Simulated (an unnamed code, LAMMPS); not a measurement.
**Structural relaxation of amorphous 88SiO2-12GeO2 (mol %) (96 atoms)**

Wanted: the relaxed structure of amorphous 88SiO2-12GeO2 (mol %) (96 atoms) and its electronic structure.

Program: the unnamed code. Level of theory: Kohn-Sham DFT, PBE, PAW (set soft_2), plane waves. Results are calculated unless marked as measured.

## Step 1: The starting structure

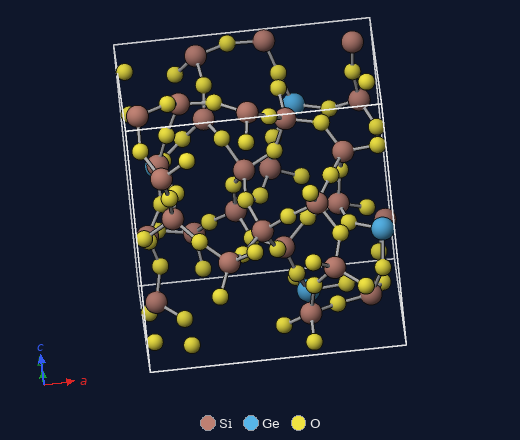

The starting structure, seen slightly off an axis (silicon pink, germanium blue, oxygen yellow). Bonds to atoms that aren't drawn are left out. Some periodic images of atoms are drawn too.

The cell holds 96 atoms: 28 Si, 4 Ge and 64 O. Cell: a = 11.345 Å, b = 11.345 Å, c = 11.345 Å, α = 90.0°, β = 90.0°, γ = 90.0°. 96 atoms (28 Si, 4 Ge, 64 O) placed at random at 2.39 g/cm³, melted at 5000 K for 10 ps at fixed volume with the Morse and Coulomb pair potential with partial charges (Pedone, Malavasi, Menziani, Cormack and Segre, J. Phys. Chem. B 110, 11780 (2006)). Quenched from 5000 K to 300 K at 50 K/ps and fixed volume, held 5 ps, then minimised at fixed cell.

Before any run, some limits are plain. The quench rate of 50 K/ps far exceeds what a furnace or splat quench reaches, so expect more defects and frozen-in strain than in a real sample. The starting topology of bonds comes from the classical model. Sampling is at Γ alone, for a cell whose shortest periodic width is 11 Å.

## Step 2: Making the structure

A classical potential makes the cell.

This step: classical MD, Morse and Coulomb pair potential with partial charges (Pedone, Malavasi, Menziani, Cormack and Segre, J. Phys. Chem. B 110, 11780 (2006)) (LAMMPS 22 Jul 2025 - Update 4).

in.lmp

```
# melt-quench of Si28Ge4O64
units metal
atom_style charge
boundary p p p
region box block 0 11.3449 0 11.3449 0 11.3449
create_box 3 box
mass 1 28.0850   # Si
mass 2 72.6300   # Ge
mass 3 15.9990   # O
create_atoms 1 random 28 39565 NULL overlap 1.5 maxtry 2000
create_atoms 2 random 4 39572 NULL overlap 1.5 maxtry 2000
create_atoms 3 random 64 39579 NULL overlap 1.5 maxtry 2000
pair_style hybrid/overlay pedone 5.5 coul/long 8.0
pair_coeff * * coul/long
pair_coeff 1 3 pedone 0.340554 2.006700 2.100000 1   # Si-O
pair_coeff 2 3 pedone 0.158118 2.294230 2.261313 5   # Ge-O
pair_coeff 3 3 pedone 0.042395 1.379316 3.618701 22   # O-O
set type 1 charge 2.4
set type 2 charge 2.4
set type 3 charge -1.2
kspace_style pppm 1.0e-4
neigh_modify delay 0 every 1 check yes
thermo_style custom step time temp pe press density
thermo_modify norm yes
timestep 0.002
thermo 100
min_style cg
minimize 1e-4 1e-4 200 2000
reset_timestep 0
velocity all create 5000 39566 mom yes dist gaussian
fix lim all nve/limit 0.05
fix lan all langevin 5000 5000 0.2 39567 zero yes
thermo 500
run 1000 post no
# [... 10 lines left out ...]
thermo 1250
fix md all nvt temp 300 300 0.2
run 2500 post no
unfix md
thermo 100
min_style cg
minimize 0 1e-3 2000 20000
write_dump all custom glass.dump id type xs ys zs modify sort id
```

Command:

```sh
> lmp -in in.lmp -log none -nocite
```

Numbers of over 12 decimals in the logs are rounded to 6 here.

Log:

```text
LAMMPS (22 Jul 2025 - Update 4)
Created orthogonal box = (0 0 0) to (11.3449 11.3449 11.3449)
Created 28 atoms
Created 4 atoms
Created 64 atoms
PPPM initialization ...
  G vector (1/distance) = 0.37865437
  grid = 12 12 12
  estimated relative force accuracy = 7.6173315e-05
   Step          Time           Temp          PotEng         Press         Density
         0   0              0             -2.9235592      442873.37      2.3891268
        73   0.146          0             -17.317872     -35626.442      2.3891268
Minimization stats:
  Stopping criterion = energy tolerance
  Energy initial, next-to-last, final =
     -2.92355916442379  -17.3161695410587  -17.3178723277991
  Force two-norm initial, final = 306.85975 2.7254811
  Iterations, force evaluations = 73 85
   Step          Time           Temp          PotEng         Press         Density
         0   0              5000          -17.317872      9286.8959      2.3891268
       500   1              2050.4002     -17.098057     -43494.212      2.3891268
      1000   2              1991.4648     -17.262549     -29486.294      2.3891268
   Step          Time           Temp          PotEng         Press         Density
[... 2 lines left out ...]
      2499   4.998          4974.3161     -16.522557     -14099.236      2.3891268
      3332   6.664          4933.8809     -16.69121      -985.32091      2.3891268
      4165   8.33           5058.6075     -16.599265     -18100.127      2.3891268
      4998   9.996          5433.1551     -16.628209      41231.503      2.3891268
      5831   11.662         5308.0212     -16.494748     -15844.441      2.3891268
[... 1 line left out ...]
   Step          Time           Temp          PotEng         Press         Density
[... 12 lines left out ...]
   Step          Time           Temp          PotEng         Press         Density
[... 2 lines left out ...]
     55000   110            306.48869     -17.527304     -14006.249      2.3891268
     55500   111            326.13165     -17.532603     -6642.8358      2.3891268
   Step          Time           Temp          PotEng         Press         Density
     55500   111            326.13165     -17.532603     -6642.8358      2.3891268
     55517   111.034        326.13165     -17.57018      -8263.7392      2.3891268
Minimization stats:
  Stopping criterion = linesearch alpha is zero
  Energy initial, next-to-last, final =
      -17.532603219844  -17.5701800690876  -17.5701800690876
  Force two-norm initial, final = 12.201252 0.65070886
  Iterations, force evaluations = 17 67
```

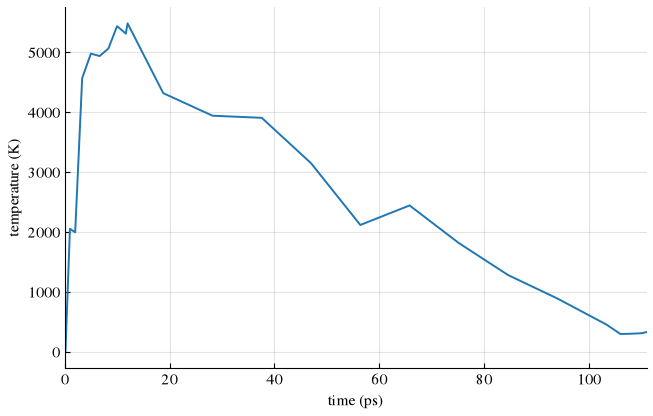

Temperature, plotted against time.

## Step 3: Single point at the start

The forces at the start show how far the geometry lies from a minimum of this functional.

input.yaml

```yaml
crystal:
  lattice:
    - [11.3449, 0.0, 0.0]
    - [0.0, 11.3449, 0.0]
    - [0.0, 0.0, 11.3449]
  atoms:
    - { symbol: Si, position: [0.64681, 0.22124, 0.09313] }
    - { symbol: Si, position: [0.12023, 0.0545, 0.76825] }
    - { symbol: Si, position: [0.71428, 0.23949, 0.53621] }
    - { symbol: Si, position: [0.23611, 0.92539, 0.21886] }
    - { symbol: Si, position: [0.75577, 0.09651, 0.31482] }
    - { symbol: Si, position: [0.35074, 0.13163, 0.36829] }
    - { symbol: Si, position: [0.31509, 0.73403, 0.75152] }
    - { symbol: Si, position: [0.62826, 0.54243, 0.7867] }
    - { symbol: Si, position: [0.92111, 0.78104, 0.98633] }
    - { symbol: Si, position: [0.05424, 0.19232, 0.98714] }
    - { symbol: Si, position: [0.31106, 0.92905, 0.94445] }
    - { symbol: Si, position: [0.49475, 0.35798, 0.40258] }
    - { symbol: Si, position: [0.15036, 0.21915, 0.5412] }
    - { symbol: Si, position: [0.40314, 0.74359, 0.3583] }
    - { symbol: Si, position: [0.92531, 0.86213, 0.7169] }
    - { symbol: Si, position: [0.8374, 0.46199, 0.65618] }
    - { symbol: Si, position: [0.48152, 0.32913, 0.90513] }
    - { symbol: Si, position: [0.05084, 0.60793, 0.34027] }
    - { symbol: Si, position: [0.05805, 0.57632, 0.07748] }
    - { symbol: Si, position: [0.88822, 0.35871, 0.09609] }
    - { symbol: Si, position: [0.11628, 0.43952, 0.6882] }
    - { symbol: Si, position: [0.80019, 0.56626, 0.40788] }
    - { symbol: Si, position: [0.97977, 0.99093, 0.16903] }
    - { symbol: Si, position: [0.57247, 0.56731, 0.2517] }
    - { symbol: Si, position: [0.58144, 0.98249, 0.95764] }
    - { symbol: Si, position: [0.449, 0.57333, 0.58219] }
    - { symbol: Si, position: [0.22031, 0.3922, 0.94763] }
    - { symbol: Si, position: [0.55455, 0.95314, 0.44111] }
    - { symbol: Ge, position: [0.65214, 0.70626, 0.01391] }
    - { symbol: Ge, position: [0.11302, 0.7091, 0.58719] }
    - { symbol: Ge, position: [0.67129, 0.99067, 0.68085] }
    - { symbol: Ge, position: [0.95868, 0.33889, 0.36597] }
    - { symbol: O, position: [0.40762, 0.26052, 0.34981] }
    - { symbol: O, position: [0.03265, 0.95431, 0.7241] }
    - { symbol: O, position: [0.44172, 0.45631, 0.50109] }
    - { symbol: O, position: [0.90986, 0.81965, 0.85164] }
    - { symbol: O, position: [0.59793, 0.29262, 0.4748] }
    - { symbol: O, position: [0.93953, 0.49166, 0.0926] }
    - { symbol: O, position: [0.14036, 0.57517, 0.65501] }
    - { symbol: O, position: [0.90989, 0.63829, 0.35317] }
    - { symbol: O, position: [0.17512, 0.26617, 0.99775] }
    - { symbol: O, position: [0.05233, 0.46629, 0.37028] }
    - { symbol: O, position: [0.66976, 0.16928, 0.2253] }
    - { symbol: O, position: [0.46401, 0.22536, 0.8212] }
    - { symbol: O, position: [0.03078, 0.09645, 0.08743] }
    - { symbol: O, position: [0.79224, 0.18765, 0.42106] }
    - { symbol: O, position: [0.24393, 0.15999, 0.45584] }
    - { symbol: O, position: [0.95383, 0.29054, 0.99279] }
    - { symbol: O, position: [0.94429, 0.30495, 0.21924] }
    - { symbol: O, position: [0.83117, 0.4278, 0.37541] }
    - { symbol: O, position: [0.76598, 0.51226, 0.76571] }
    - { symbol: O, position: [0.86826, 0.03911, 0.24686] }
    - { symbol: O, position: [0.05072, 0.13143, 0.86283] }
    - { symbol: O, position: [0.67684, 0.60102, 0.3511] }
    - { symbol: O, position: [0.30086, 0.04757, 0.26256] }
    - { symbol: O, position: [0.67348, 0.00062, 0.37936] }
    - { symbol: O, position: [0.02804, 0.68713, 0.99685] }
    - { symbol: O, position: [0.80624, 0.91984, 0.67413] }
    - { symbol: O, position: [0.03218, 0.24643, 0.46129] }
    - { symbol: O, position: [0.09518, 0.94102, 0.23968] }
    - { symbol: O, position: [0.11674, 0.67985, 0.44076] }
    - { symbol: O, position: [0.35762, 0.39634, 0.93661] }
    - { symbol: O, position: [0.7788, 0.34143, 0.6081] }
    - { symbol: O, position: [0.14472, 0.13461, 0.65544] }
    - { symbol: O, position: [0.17531, 0.34908, 0.59772] }
    - { symbol: O, position: [0.37649, 0.62382, 0.70422] }
    - { symbol: O, position: [0.75495, 0.31837, 0.08627] }
    - { symbol: O, position: [0.22551, 0.78366, 0.66176] }
    - { symbol: O, position: [0.40315, 0.67732, 0.49022] }
    - { symbol: O, position: [0.53927, 0.28634, 0.03216] }
    - { symbol: O, position: [0.22489, 0.99678, 0.85227] }
    - { symbol: O, position: [0.25627, 0.90896, 0.07569] }
    - { symbol: O, position: [0.57838, 0.92655, 0.57838] }
    - { symbol: O, position: [0.08821, 0.62262, 0.20772] }
    - { symbol: O, position: [0.6247, 0.97414, 0.82281] }
    - { symbol: O, position: [0.16003, 0.49531, 0.02606] }
    - { symbol: O, position: [0.45382, 0.05254, 0.42792] }
    - { symbol: O, position: [0.6108, 0.85332, 0.02034] }
    [... 12 atom lines left out ...]
    - { symbol: O, position: [0.57408, 0.56668, 0.65206] }
    - { symbol: O, position: [0.80209, 0.71675, 0.02094] }
    - { symbol: O, position: [0.29687, 0.81922, 0.29698] }
    - { symbol: O, position: [0.81997, 0.55723, 0.54831] }
    - { symbol: O, position: [0.61443, 0.65127, 0.87621] }
    - { symbol: O, position: [0.69038, 0.12866, 0.6197] }
kpoints:
  mp_grid: { grid: [1, 1, 1] }
hamiltonian:
  xc: pbe
scf:
  occupations: { method: fermi_dirac, width: 0.025 }
output:
  forces: true
```

Command:

```sh
> dft run input.yaml --threads 4 --pin off --max-ram 8192MiB --backend cpu --events-out ev --progress --plain --runs-dir out
```

Log:

```text
Engine: dft, x86_64-unknown-linux-gnu
Pseudopotentials: kind: paw
Pseudopotential: Si, paw, valence charge 4, recommended cutoff 420 eV (normal), Si.paw
Pseudopotential: Ge, paw, valence charge 14, recommended cutoff 420 eV (normal), Ge.paw
Pseudopotential: O, paw, valence charge 6, recommended cutoff 420 eV (normal), O.paw
Functional definition: PBE
  parameter kappa = 0.804
  parameter beta = 0.066725
  exchange = pbe_x(kappa = kappa, mu = beta*pi^2/3)
  correlation = pbe_c(beta = beta)
Crystal: 96 atoms, lattice volume = 1460.165 Å³
Basis set: ecut = 420 eV, 28425 PW (Γ), exchange–correlation on 160×160×160 points (8 copies of the dense FFT grid, shifted against one another)
Bands: 372, of which v1, the nominal top of the filled ones, is band 276 counted from 1 (275 counted from 0)
Symmetry: 1 space group operations
Space group: P1 (ITA 1), of the structure as read, at distance tolerance 1.1e-4 Å
k-points: 1
Non-local potential: Si, projectors of the file, l = 0: 2, l = 1: 2, l = 2: 2
Non-local potential: Ge, projectors of the file, l = 0: 2, l = 1: 2, l = 2: 3, l = 3: 1
Non-local potential: O, projectors of the file, l = 0: 2, l = 1: 2, l = 2: 1
PAW form: soft (Blöchl's): semilocal exchange-correlation on the pseudo side does not see the compensation charge
PAW one-centre angular grid: Si, 110 points (default); XC on 64 Gauss nodes
PAW one-centre angular grid: Ge, 590 points (default); XC on 64 Gauss nodes
PAW one-centre angular grid: O, 110 points (default); XC on 64 Gauss nodes
Initial density: superposition of atomic densities (neutral atoms: chi_scale 0, normalization atom), corrected by the library's trained network
Initial wavefunctions: pseudopotential atomic-orbital guess
Functional: x = pbe(κ = 0.804, μ = 0.219515), c = pbe(β = 0.066725)
SCF iter   1: F=—  HF=-71377.182196 eV  |F-HF|=—  |Δ(HF+E_count)|=         —  Δρ=3.69e-3  dr2=4.37e-1  ethr=1.77e-3  ⟨swp⟩=7.0  Hψ=1667  notcnv=0  defer=87
preconditioner: auto → Resta (q_TF=auto, 2.320 Å⁻¹)  ε∞=2.8  [insulator: Δε(μ)=1.972 eV  Ē_g=17.218 eV  σ=0.025 eV  W_gap=1.00  n_scr=304 (ndim 8)  ℏωp=22.8 eV  f_vac=0.255  D(μ)=0.00/eV (n_scr^D=0)  ε∞_Penn≈2.8]
SCF iter   2: F=—  HF=-71377.074005 eV  |F-HF|=—  |Δ(HF+E_count)|=   1.08e-1  Δρ=2.17e-3  dr2=1.09e-1  ethr=7.91e-5  ⟨swp⟩=3.0  Hψ=631  notcnv=0  defer=89
SCF iter   3: F=—  HF=-71377.047613 eV  |F-HF|=—  |Δ(HF+E_count)|=   2.64e-2  Δρ=8.52e-4  dr2=3.79e-2  ethr=1.97e-5  ⟨swp⟩=3.0  Hψ=568  notcnv=0  defer=37
automatic band count: iteration 3 solves 320 bands in place of 372: the levels show a gap, and the empty bands left out lie too high to hold charge; the band table lists the bands solved (type scf.n_extra_bands for more)
SCF iter   4: F=—  HF=-71377.034784 eV  |F-HF|=—  |Δ(HF+E_count)|=   1.28e-2  Δρ=4.47e-4  dr2=3.37e-3  ethr=6.87e-6  ⟨swp⟩=3.0  Hψ=489  notcnv=0  defer=37
SCF iter   5: F=—  HF=-71377.034505 eV  |F-HF|=—  |Δ(HF+E_count)|=   2.79e-4  Δρ=2.50e-4  dr2=8.03e-4  ethr=6.11e-7  ⟨swp⟩=3.0  Hψ=568  notcnv=0  defer=37
SCF iter   6: F=—  HF=-71377.034471 eV  |F-HF|=—  |Δ(HF+E_count)|=   3.45e-5  Δρ=5.03e-5  dr2=3.59e-5  ethr=1.45e-7  ⟨swp⟩=2.0  Hψ=501  notcnv=0  defer=37
SCF iter   7: F=—  HF=-71377.031493 eV  |F-HF|=—  |Δ(HF+E_count)|=   2.98e-3  Δρ=3.00e-5  dr2=1.03e-5  ethr=6.50e-9  ⟨swp⟩=2.0  Hψ=559  notcnv=0  defer=37
SCF iter   8: F=—  HF=-71377.031492 eV  |F-HF|=—  |Δ(HF+E_count)|=   6.80e-7  Δρ=8.04e-6  dr2=8.72e-7  ethr=1.86e-9  ⟨swp⟩=2.0  Hψ=559  notcnv=0  defer=37
SCF iter   9: F=—  HF=-71377.031492 eV  |F-HF|=—  |Δ(HF+E_count)|=   4.63e-7  Δρ=3.30e-6  dr2=1.37e-7  ethr=1.58e-10  ⟨swp⟩=2.0  Hψ=559  notcnv=0  defer=37
SCF iter  10: F=-71377.031492 eV  HF=-71377.031492 eV  |F-HF|=6.33e-9  |Δ(HF+E_count)|=  3.06e-10  Δρ=1.41e-6  dr2=2.68e-8  ethr=1.81e-11  ⟨swp⟩=4.0  Hψ=1071  notcnv=0
SCF 1 converged in 10 iterations: F = -71377.031492 eV  dr2 = 2.68e-8
  greatest PAW one-centre occupation: 0.999 electrons in one spin orbital (limit 2), on the Ge atom at site 29 (counted from 0), in its partial waves of l = 2
SCF converged after 10 iterations
Free energy (F): -71377.031492 eV
Harris-Foulkes:  -71377.031492 eV  (|F-HF|=6.33e-9)
Internal energy: -71377.031492 eV  (E = F + TS)
E sigma→0 (E₀):  -71377.031492 eV
Entropy (-TS):   -0.000001 eV (-0.000 meV/atom)
Fermi energy:    4.593137 eV
--- Per-component energies (eV) ---
  E_band       = -3774.247349
  E_kinetic    = 13123.157675
  E_local      = -54116.940419  (includes V_loc(G=0)·N_el)
  E_nonlocal   = 5460.240545
  E_hartree    = 21564.913717
  E_xc         = -6596.408246
  E_vxc        = -7631.347724  (∫ρ·V_xc dr)
  E_paw        = -32656.888878  (= ΣΔE_a)
  E_vpaw       = -3739.360314  (= ΣTr[D̂ρ^β])
  E_aug_tail   = 0.166648  (compensation charges beyond the density's cutoff)
  E_ewald      = -18155.272532
  E_smearing   = -0.000001  (= −TS)
  E_closure    = -0.000000  (closes the sum)
  Σ components = -71377.031492   (vs F -71377.031492, Δ=0.00e0)
--- Forces (eV/Å), atoms counted from 1 ---
  atom   1  Si     0.99466308    -0.76559955    -0.79742522
  atom   2  Si    -0.10607677    -0.21504126     1.06631379
  atom   3  Si     0.14402299    -0.09707549    -0.93487204
  atom   4  Si     0.61012822     0.84586616    -0.01275822
  atom   5  Si    -0.66040405     0.74271215    -0.09477600
  atom   6  Si     0.54284629    -1.20198119     0.47022690
  atom   7  Si    -0.51973510    -0.45599365    -0.91381675
  atom   8  Si    -0.74873660    -1.32974833    -0.30566686
  atom   9  Si    -0.15522776     0.27987502     0.15449589
  atom  10  Si     0.04350671     0.89462490     0.65999494
  atom  11  Si    -0.47588657     0.46187156    -0.37600075
  atom  12  Si     0.76726180     0.95900759     1.34783488
  atom  13  Si    -0.86134671     1.36817870     0.23871900
  atom  14  Si     0.88040492     0.29516370     1.04339431
[...]
atom  95  O     -0.49980959     0.92871250    -0.28432371
  atom  96  O      0.01124801     0.32757342     0.64091969
  max |Σ_I F_I| component: 5.61e-5 eV/Å
```

Elapsed: 9.4 s, on 4 threads of AMD EPYC 9B14 (Zen 4), shared host; peak memory 1.9 GiB.

The run gave:

| Item | Value |
| --- | --- |
| free energy | -71377.0315 eV |
| free energy per atom | -743.5107 eV/atom |
| SCF cycles | 10 |
| r.m.s. force component | 0.8372 eV/Å |
| longest force | 4.691 eV/Å |
| Fermi energy | 4.593 eV |

The r.m.s. force component of 0.84 eV/Å sets the starting point.

Neighbours are counted within 2.08 Å (O-Si), 2.17 Å (O-Ge).

Length of the force by element and coordination:

| element | coordination | atoms | mean length of the force (eV/Å) | spread | least | most |
| --- | --- | --- | --- | --- | --- | --- |
| Ge | all | 4 | 1.53 | 0.750 | 0.769 | 2.68 |
| O | all | 64 | 1.14 | 0.559 | 0.159 | 2.69 |
| O | 1 | 1 | 1.83 | 0 | 1.83 | 1.83 |
| O | 2 | 63 | 1.13 | 0.557 | 0.159 | 2.69 |
| Si | all | 28 | 1.54 | 0.859 | 0.355 | 4.69 |
| Si | 3 | 1 | 1.15 | 0 | 1.15 | 1.15 |
| Si | 4 | 27 | 1.56 | 0.871 | 0.355 | 4.69 |

(Part 1 of 4 ends here.)

[Logs are printed without paths, hosts, clocks, repeated set-up lines and the standing remarks that a program may print on its own settings, such as how far it seeks lower states.]

[Hosts, paths, dates, database ids (printed as entryN), source tags and the programs' standing remarks are cut or masked in the printed files.]
